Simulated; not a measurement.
# Relaxation around Pb on the B site in BP

Pb on the B site in BP, a crystal with space group F4̄3m: charge state −1, in a supercell of 54 atoms whose total spin moment was set to 2 μB. The atoms were relaxed with r²SCAN.

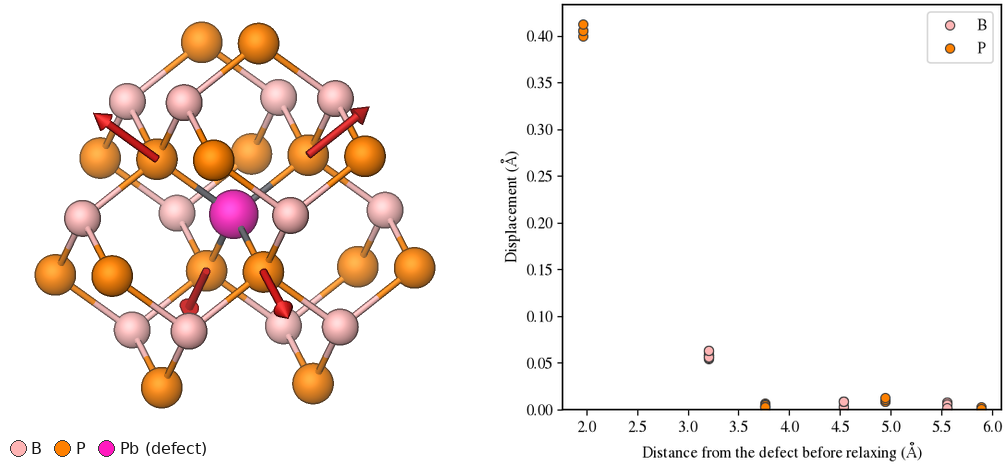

Left: the surroundings of the defect before relaxing, with arrows 4 times as long as the displacements. Right: how far each other atom moves.

The nearest neighbours of the Pb atom are four P. Their distance from it grows from 1.96 to 2.37 Å on average. The largest displacement of another atom is 0.41 Å; beyond 4.8 Å, half the shortest distance between a defect and its periodic image, no atom moves by more than 0.02 Å.

Measured cost: 3.6 min on 4 threads of Intel Xeon Platinum 8559C (Emerald Rapids), shared host (relaxation of atoms, r2SCAN, spin-polarised, B26P27Pb, 54 atoms, charge -1, k-mesh 2×2×2, cutoff 500 eV).
